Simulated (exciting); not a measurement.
# Core excitons at the Ca L₂,₃ edge of CaO (Lime), part 2 of 3

Aim: the Ca L₂,₃ absorption edge of CaO (Lime) with the electron–hole interaction treated explicitly, and what each term of the kernel does.

exciting sodium; X-ray absorption, core-level Bethe-Salpeter equation, exchange and statically screened direct term, Tamm-Dancoff, all-electron LAPW+lo PBE, spinor conduction states.

So far. Step 3 (A richer basis for the empty states): Against the first ground state the total energy moves by -15 meV an atom and the gap by -0.02 eV.

## Step 4: Screening, kernels and BSE for Ca atom 1

The absorber has 6 O at 2.41 Å (octahedral, site symmetry m-3m).

Contents of input.xml:

```
<input>
  <title>CaO</title>
  <structure speciespath="." autormt="false" epslat="1.0e-5">
    <crystal>
      <basevect>0.0000000000 4.5476259181 4.5476259181</basevect>
      <basevect>4.5476259181 0.0000000000 4.5476259181</basevect>
      <basevect>4.5476259181 4.5476259181 0.0000000000</basevect>
    </crystal>
    <species speciesfile="Ca.xml" rmt="2.464">
      <atom coord="0.0000000000 0.0000000000 0.0000000000"/>
    </species>
    <species speciesfile="O.xml" rmt="1.947">
      <atom coord="0.5000000000 0.5000000000 0.5000000000"/>
    </species>
  </structure>
  <groundstate do="skip" xctype="GGA_PBE" ngridk="4 4 4" rgkmax="7" gmaxvr="14" nempty="8" swidth="0.001" maxscl="100" epsengy="1e-5">
    <spin spinorb="true"/>
  </groundstate>
  <xs xstype="BSE" ngridk="2 2 2" ngridq="2 2 2" vkloff="0.097 0.273 0.493" rgkmax="7" nempty="15" gqmax="4.5" lmaxapwwf="5" lmaxemat="3" broad="0.00919" tevout="true">
    <energywindow intv="11.584 12.675" points="356"/>
    <screening screentype="full" nempty="37"/>
    <BSE xas="true" xasspecies="1" xasatom="1" xasedge="L23" bsetype="singlet" nstlxas="1 22"/>
    <qpointset>
      <qpoint>0 0 0</qpoint>
    </qpointset>
    <plan>
      <doonly task="xsgeneigvec"/>
      <doonly task="writepmatxs"/>
      <doonly task="scrgeneigvec"/>
      <doonly task="scrwritepmat"/>
      <doonly task="screen"/>
      <doonly task="scrcoulint"/>
    </plan>
  </xs>
</input>
```

Contents of input.xml for the exchange start (cutoff and plan only):

```
  gqmax="5.5"
  <plan>
    <doonly task="exccoulint"/>
  </plan>
```

Contents of input.xml for the last start (plan only):

```
  <plan>
    <doonly task="bse"/>
  </plan>
```

Command:

```console
> OMP_NUM_THREADS=1 mpirun -n 8 exciting
> OMP_NUM_THREADS=1 mpirun -n 8 exciting
> OMP_NUM_THREADS=8 exciting
```

Numbers of over 12 decimals in the logs are rounded to 6 here.

Output:

```text
| EXCITING SODIUM started for task xsgeneigvec ( 301)                          =
One-shot GS runs for BSE calculations
One-shot GS runs for k+qmt/2 grids
Info(xsgeneigvec): Generating eigenvectors for Q-point      1
Info(xsgeneigvec): Generation of eigenvectors finished
| EXCITING SODIUM started for task writepmatxs ( 320)                          =
Info(writepmatxs): Momentum matrix elements finished
| EXCITING SODIUM started for task scrgeneigvec ( 401)                         =
One-shot GS runs for BSE calculations
One-shot GS runs for k+qmt/2 grids
Info(xsgeneigvec): Generating eigenvectors for Q-point      1
Using screening GS parameters.
Info(xsgeneigvec): Generation of eigenvectors finished
| EXCITING SODIUM started for task scrwritepmat ( 420)                         =
Info(writepmatxs): Momentum matrix elements finished
Info(scrwritepmat): Momentum matrix elements for screening finished
| EXCITING SODIUM started for task screen ( 430)                               =
Info(screenlauncher): Calculating screening for unshifted q-grid.
Info(screenlauncher): Number of q points:       3
Info(screenlauncher): lowest (partially)  unoccupied state:     17
Info(screenlauncher): highest (partially) occupied state  :     16
Info(screenlauncher): number of occupied states considered:   16
Info(screenlauncher): number of unoccupied states considered:   76
Warning(genparidxran): number of processors exceeds size of set
  parallelization type : q
  size of set	       :      3
  number of processors :      8
Info(screenlauncher): Starting loop over q-points
Info(screenlauncher): Screening for unshifted q-grid finished
Info(screenlauncher): Screening finished
| EXCITING SODIUM started for task scrcoulint ( 440)                           =
Info(scrcoulintlauncher): Setting up screened Coulomb interaction matrix W.
Info(scrcoulintlauncher): Using momentum transfer vectors from list :   1 to  1
Info(scrcoulintlauncher): Calculating screened Coulomb interaction matrix W
Info(scrcoulintlauncher): Momentum transfer list index: iqmt=  1
Info(scrcoulintlauncher): Momentum transfer: vqmtl=   0.000   0.000   0.000
Info(scrcoulintlauncher): Calculating RR block of W
Info(scrcoulint): Inspecting occupations...
Info(setranges_modxs): Number of non-reduced k-points:        8
Info(setranges_modxs): Number of states considered:       48
Info(setranges_modxs): Number of (partially) occupied states:       10
Info(setranges_modxs): Highest (partially) occupied states:       16
Info(setranges_modxs): Number of (partially) unoccupied states:       32
Info(setranges_modxs): Lowest (partially) unoccupied states:       17
Info(scrcoulint): Selecting transitions...
Info(select_transitions): Inspecting transitions in the  band interval:
  lowest occupied state:   5
  highest occupied state:  10
  lowest unoccupied state:  17
  highest unoccupied state:  38
  Opening gap with a scissor of:      0.000/H      0.000/eV
Info(select_transitions): Number of participating transitions:    1056
Info(scrcoulint): Size of file SCCLI will be about     0.009347 GB
Info(scrcoulint): Using q-grid
Info(scrcoulint): Number of reduced q-points:      3
Info(scrcoulint): Number of non-reduced q-points:      8
Warning(genparidxran): number of processors exceeds size of set
  parallelization type : q
  size of set	       :      3
  number of processors :      8
Info(scrcoulint): Calculating W(G1,G2,qr) fourier coefficients
Info(scrcoulint): Calculating W matrix elements
Info(scrcoulintlauncher): Screened coulomb interaction finished for iqmt=   1
| EXCITING SODIUM started for task exccoulint ( 441)                           =
Info(exccoulintlauncher): Setting up exchange interaction matrix V.
Info(exccoulintlauncher): Using momentum transfer vectors from list :   1 to  1
Info(exccoulintlauncher):Calculating exchange interaction matrix V
Info(exccoulintlauncher): Momentum transfer list index: iqmt=  1
Info(exccoulintlauncher): Momentum transfer: vqmtl=   0.000   0.000   0.000
Info(exccoulintlauncher): Calculating RR block of V
Info(exccoulint): Inspecting occupations...
Info(setranges_modxs): Number of non-reduced k-points:        8
Info(setranges_modxs): Number of states considered:       48
Info(setranges_modxs): Number of (partially) occupied states:       10
Info(setranges_modxs): Highest (partially) occupied states:       16
Info(setranges_modxs): Number of (partially) unoccupied states:       32
Info(setranges_modxs): Lowest (partially) unoccupied states:       17
Info(exccoulint): Selecting transitions...
Info(select_transitions): Inspecting transitions in the  band interval:
  lowest occupied state:   5
  highest occupied state:  10
  lowest unoccupied state:  17
  highest unoccupied state:  38
  Opening gap with a scissor of:      0.000/H      0.000/eV
Info(select_transitions): Number of participating transitions:    1056
Info(exccoulint): Size of file EXCLI will be about     0.009347 GB
Info(exccoulint): Generating plane wave matrix elements for momentum transfer iqmt=   1
  Timing (in seconds)	   :     790.067
Info(exccoulint): Generating V matrix elements
Info(exccoulint): Zeroing Coulomb potential at G+qmt index:  1
Info(exccoulintlauncher): Exchange interaction finished for iqmt=   1
| EXCITING SODIUM started for task bse ( 445)                                  =
Info(bselauncher): Init time:    0.374654
Info(bselauncher): Setting up and diagonalizing BSE Hamiltonian.
Info(bselauncher): Using momentum transfer vectors from list :   1 to  1
Info(bselauncher): Distributing qmt-points over   1 processes.
Info(bselauncher): BSE type: singlet
Info(bselauncher): Momentum transfer list index: iqmt=  1
Info(bselauncher): Momentum transfer: vqmtl=   0.000   0.000   0.000
Info(bse): Inspecting occupations...
Info(setranges_modxs): Number of non-reduced k-points:        8
Info(setranges_modxs): Number of states considered:       48
Info(setranges_modxs): Number of (partially) occupied states:       10
Info(setranges_modxs): Highest (partially) occupied states:       16
Info(setranges_modxs): Number of (partially) unoccupied states:       32
Info(setranges_modxs): Lowest (partially) unoccupied states:       17
Info(select_transitions): Inspecting transitions in the  band interval:
  lowest occupied state:   5
  highest occupied state:  10
  lowest unoccupied state:  17
  highest unoccupied state:  38
  Opening gap with a scissor of:      0.000/H      0.000/eV
Info(select_transitions): Number of participating transitions:    1056
Info(bse): Selecting transitions...
Info(bse):bsegap (eV):   328.070414
Info(bse): Assembling BSE matrix
  RR/RA blocks of global BSE-Hamiltonian:
  Size of the Hamiltonian:    1056
  Number of k-points:       8
  Distributing matrix to   1 processes
  Local matrix shape   1056 x  1056
Info(bse): max local RAM needed for BSE matrices ~     0.016617 GB
Info(setup_bse_block): Setting up RR part of hamiltonian
Info(setup_bse_block): Singlet spin state
Info(bse): Diagonalizing RR Hamiltonian (TDA)
Info(bse): Invoking Lapack routine ZHEEVR
      1056 eigen solutions found in the interval:
         i1=       1 i2=    1056
Info(bse): Writing excition energies and oscillator strengths to text file.
Info(makespectrum_dist): Making spectrum using formula for coupling with time reversed AR basis.
Info(makespectrum_dist): Using formalism for vanishing momentum transfer.
Info(writederived): Writing quantities derived from the macroscopic dielectric function.
Info(bselauncher): Spectrum finished for iqmt=  1
Info(bselauncher): All done for BSE type singlet
```

Wall time 14 min (8 MPI ranks of Arm Neoverse V1, shared host).

WARNINGS.OUT says: Warning(modbse): BSE calculation of spin-unpolarized systems is experimental.

Wall time by task: xsgeneigvec 3 s, writepmatxs 2.1 s, scrgeneigvec 2.3 s, scrwritepmat 1.4 s, screen 9.2 s, scrcoulint 5.5 s, exccoulint 13 min, bse 1 s.

The Ca L₂,₃ spectrum of Ca atom 1 (energy from the Kohn–Sham onset, core level to the lowest empty state found on the meshes used, 327.21 eV; the ground-state mesh sets it, and the shifted mesh has its lowest transition 0.86 eV above it; Im ε scaled to the maximum of the singlet run; cut below the end of the band set):

| E (eV) | Im ε |
| --- | --- |
| -5.25 | 0.01 |
| -5.00 | 0.02 |
| -4.75 | 0.02 |
| -4.50 | 0.03 |
| -4.25 | 0.05 |
| -4.00 | 0.08 |
| -3.75 | 0.15 |
| -3.50 | 0.29 |
| -3.25 | 0.35 |
| -3.00 | 0.18 |
| -2.75 | 0.14 |
| -2.50 | 0.17 |
| -2.25 | 0.27 |
| -2.00 | 0.61 |
| -1.75 | 0.86 |
| -1.50 | 0.39 |
| -1.25 | 0.18 |
| -1.00 | 0.12 |
| -0.75 | 0.10 |
| -0.50 | 0.11 |
| -0.25 | 0.16 |
| 0.00 | 0.31 |
| 0.25 | 0.61 |
| 0.50 | 0.43 |
| 0.75 | 0.24 |
| 1.00 | 0.21 |
| 1.25 | 0.29 |
| 1.50 | 0.60 |
| 1.75 | 0.99 |
| 2.00 | 0.56 |
| 2.25 | 0.27 |
| 2.50 | 0.17 |
| 2.75 | 0.14 |
| 3.00 | 0.11 |
| 3.25 | 0.09 |
| 3.50 | 0.09 |
| 3.75 | 0.09 |
| 4.00 | 0.07 |
| 4.25 | 0.06 |
| 4.50 | 0.05 |
| 4.75 | 0.05 |
| 5.00 | 0.04 |
| 5.25 | 0.04 |
| 5.50 | 0.04 |
| 5.75 | 0.03 |
| 6.00 | 0.04 |
| 6.25 | 0.05 |
| 6.50 | 0.05 |
| 6.75 | 0.05 |
| 7.00 | 0.04 |
| 7.25 | 0.04 |
| 7.50 | 0.04 |
| 7.75 | 0.04 |
| 8.00 | 0.04 |
| 8.25 | 0.04 |
| 8.50 | 0.05 |
| 8.75 | 0.06 |
| 9.00 | 0.06 |
| 9.25 | 0.05 |
| 9.50 | 0.06 |
| 9.75 | 0.06 |
| 10.00 | 0.06 |
| 10.25 | 0.05 |
| 10.50 | 0.04 |
| 10.75 | 0.04 |
| 11.00 | 0.04 |
| 11.25 | 0.04 |
| 11.50 | 0.04 |
| 11.75 | 0.03 |
| 12.00 | 0.03 |
| 12.25 | 0.04 |
| 12.50 | 0.05 |
| 12.75 | 0.04 |
| 13.00 | 0.04 |
| 13.25 | 0.04 |
| 13.50 | 0.03 |
| 13.75 | 0.04 |
| 14.00 | 0.05 |
| 14.25 | 0.05 |
| 14.50 | 0.04 |
| 14.75 | 0.05 |
| 15.00 | 0.05 |
| 15.25 | 0.05 |
| 15.50 | 0.04 |
| 15.75 | 0.03 |
| 16.00 | 0.03 |
| 16.25 | 0.05 |
| 16.50 | 0.05 |
| 16.75 | 0.04 |
| 17.00 | 0.03 |
| 17.25 | 0.04 |
| 17.50 | 0.06 |

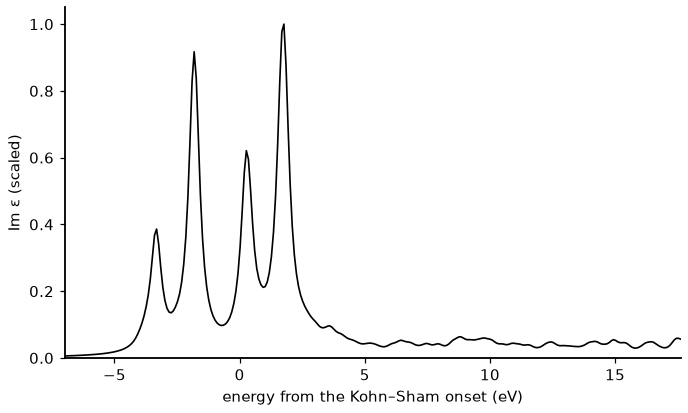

The Ca L₂,₃ edge of Ca atom 1.

Maxima (height): -3.3 eV (0.39), -1.8 eV (0.92), 0.3 eV (0.62) and 1.8 eV (1.00).

The Hamiltonian has 1056 rows. The lowest groups of eigenvalues and the brightest ones, on the scale above (the program counts from the shifted mesh's onset, 0.86 eV higher). Core spinors bring spin-forbidden partners, so dark means forbidden by spin or by symmetry, and the shifted mesh splits states that symmetry would keep together:

| energy (eV) | states within 10 meV | relative strength |
| --- | --- | --- |
| -4.055 | 1 | dark |
| -3.989 | 1 | 0.010 |
| -3.963 | 2 | 0.029 |
| -3.876 | 3 | 1.2e-4 |
| -3.866 | 1 | dark |
| -3.855 | 3 | 0.0015 |
| -3.726 | 2 | 0.054 |
| -3.353 | 2 | 0.75 |
| -1.845 | 1 | 0.97 |
| -1.819 | 1 | 1.00 |
| -1.774 | 1 | 0.99 |
| 0.245 | 2 | 0.93 |
| 1.669 | 1 | 0.80 |
| 1.726 | 1 | 0.76 |

## Step 5: Independent particles

Changes to input.xml since step 4:

```diff
@@ -21,3 +21,3 @@
     <screening screentype="full" nempty="37"/>
-    <BSE xas="true" xasspecies="1" xasatom="1" xasedge="L23" bsetype="singlet" nstlxas="1 22"/>
+    <BSE xas="true" xasspecies="1" xasatom="1" xasedge="L23" bsetype="IP" nstlxas="1 22"/>
     <qpointset>
@@ -26,8 +26,3 @@
     <plan>
-      <doonly task="xsgeneigvec"/>
-      <doonly task="writepmatxs"/>
-      <doonly task="scrgeneigvec"/>
-      <doonly task="scrwritepmat"/>
-      <doonly task="screen"/>
-      <doonly task="scrcoulint"/>
+      <doonly task="bse"/>
     </plan>
```

Command:

```console
> OMP_NUM_THREADS=8 exciting
```

Output:

```text
| EXCITING SODIUM started for task bse ( 445)                                  =
Info(bselauncher): Init time:    0.374720
Info(bselauncher): Setting up and diagonalizing BSE Hamiltonian.
Info(bselauncher): Using momentum transfer vectors from list :   1 to  1
Info(bselauncher): Distributing qmt-points over   1 processes.
Info(bselauncher): BSE type: IP
Info(bselauncher): Momentum transfer list index: iqmt=  1
Info(bselauncher): Momentum transfer: vqmtl=   0.000   0.000   0.000
Info(bse): Inspecting occupations...
Info(setranges_modxs): Number of non-reduced k-points:        8
[...]
highest unoccupied state:  38
  Opening gap with a scissor of:      0.000/H      0.000/eV
Info(select_transitions): Number of participating transitions:    1056
Info(bse): Selecting transitions...
Info(bse):bsegap (eV):   328.070414
Info(bse): IP requested, nothing much to do
Info(bse): Writing excition energies and oscillator strengths to text file.
Info(makespectrum_dist): Making spectrum using formula for coupling with time reversed AR basis.
Info(makespectrum_dist): Using formalism for vanishing momentum transfer.
Info(writederived): Writing quantities derived from the macroscopic dielectric function.
Info(bselauncher): Spectrum finished for iqmt=  1
Info(bselauncher): All done for BSE type IP
```

The job ended after 1.5 s (8 threads).

Maxima (height): 3.9 eV (0.27), 4.9 eV (0.50), 6.0 eV (0.37), 7.6 eV (0.19) and 8.6 eV (0.31); 4 lower ones aren't listed. The spectrum differs from the singlet run by 110 % r.m.s. Moving the earlier curve by +6.9 eV leaves 57 %. The highest maximum lies at 4.9 eV (0.50), against 1.8 eV (1.00).

## Step 6: Exchange alone

Changes to input.xml since step 5:

```diff
@@ -21,3 +21,3 @@
     <screening screentype="full" nempty="37"/>
-    <BSE xas="true" xasspecies="1" xasatom="1" xasedge="L23" bsetype="IP" nstlxas="1 22"/>
+    <BSE xas="true" xasspecies="1" xasatom="1" xasedge="L23" bsetype="RPA" nstlxas="1 22"/>
     <qpointset>
```

Command:

```console
> OMP_NUM_THREADS=8 exciting
```

Output:

```text
| EXCITING SODIUM started for task bse ( 445)                                  =
Info(bselauncher): Init time:    0.375561
Info(bselauncher): Setting up and diagonalizing BSE Hamiltonian.
Info(bselauncher): Using momentum transfer vectors from list :   1 to  1
Info(bselauncher): Distributing qmt-points over   1 processes.
Info(bselauncher): BSE type: RPA
Info(bselauncher): Momentum transfer list index: iqmt=  1
Info(bselauncher): Momentum transfer: vqmtl=   0.000   0.000   0.000
Info(bse): Inspecting occupations...
Info(setranges_modxs): Number of non-reduced k-points:        8
[...]
Info(setup_bse_block): Setting up RR part of hamiltonian
Info(setup_bse_block): Using RPA approximation
Info(bse): Diagonalizing RR Hamiltonian (TDA)
Info(bse): Invoking Lapack routine ZHEEVR
      1056 eigen solutions found in the interval:
         i1=       1 i2=    1056
Info(bse): Writing excition energies and oscillator strengths to text file.
Info(makespectrum_dist): Making spectrum using formula for coupling with time reversed AR basis.
Info(makespectrum_dist): Using formalism for vanishing momentum transfer.
Info(writederived): Writing quantities derived from the macroscopic dielectric function.
Info(bselauncher): Spectrum finished for iqmt=  1
Info(bselauncher): All done for BSE type RPA
```

The job ended after 1.5 s (8 threads).

Maxima (height): 6.4 eV (0.29), 8.9 eV (0.30), 9.4 eV (0.30), 9.9 eV (0.29) and 10.3 eV (0.30); 8 lower ones aren't listed. Against the independent-particle run the r.m.s. difference is 53 %. The highest maximum lies at 8.9 eV (0.30), against 4.9 eV (0.50).

## Step 7: Direct term alone

Changes to input.xml since step 6:

```diff
@@ -21,3 +21,3 @@
     <screening screentype="full" nempty="37"/>
-    <BSE xas="true" xasspecies="1" xasatom="1" xasedge="L23" bsetype="RPA" nstlxas="1 22"/>
+    <BSE xas="true" xasspecies="1" xasatom="1" xasedge="L23" bsetype="triplet" nstlxas="1 22"/>
     <qpointset>
```

Command:

```console
> OMP_NUM_THREADS=8 exciting
```

Output:

```text
| EXCITING SODIUM started for task bse ( 445)                                  =
Info(bselauncher): Init time:    0.374470
Info(bselauncher): Setting up and diagonalizing BSE Hamiltonian.
Info(bselauncher): Using momentum transfer vectors from list :   1 to  1
Info(bselauncher): Distributing qmt-points over   1 processes.
Info(bselauncher): BSE type: triplet
Info(bselauncher): Momentum transfer list index: iqmt=  1
Info(bselauncher): Momentum transfer: vqmtl=   0.000   0.000   0.000
Info(bse): Inspecting occupations...
[...]
Info(setup_bse_block): Setting up RR part of hamiltonian
Info(setup_bse_block): Triplet spin state
Info(bse): Diagonalizing RR Hamiltonian (TDA)
Info(bse): Invoking Lapack routine ZHEEVR
      1056 eigen solutions found in the interval:
         i1=       1 i2=    1056
Info(bse): Writing excition energies and oscillator strengths to text file.
Info(makespectrum_dist): Making spectrum using formula for coupling with time reversed AR basis.
Info(makespectrum_dist): Using formalism for vanishing momentum transfer.
Info(writederived): Writing quantities derived from the macroscopic dielectric function.
Info(bselauncher): Spectrum finished for iqmt=  1
Info(bselauncher): All done for BSE type triplet
```

It took 1.5 s on 8 threads.

Maxima (height): -4.0 eV (1.26), -2.5 eV (0.85), -0.1 eV (0.56) and 1.3 eV (0.40). The spectrum differs from the singlet run by 112 % r.m.s. The highest maximum lies at -4.0 eV (1.26), against 1.8 eV (1.00).

(Continued in part 3 of 3.)

[Banner, clock and machine lines of the logs are left out without a mark of their own.]

[Logs are printed without paths, hosts, clocks, repeated set-up lines and the standing remarks that a program may print on its own settings, such as how far it seeks lower states.]

[Hosts, paths, dates, database ids (printed as entryN), source tags and the programs' standing remarks are cut or masked in the printed files.]
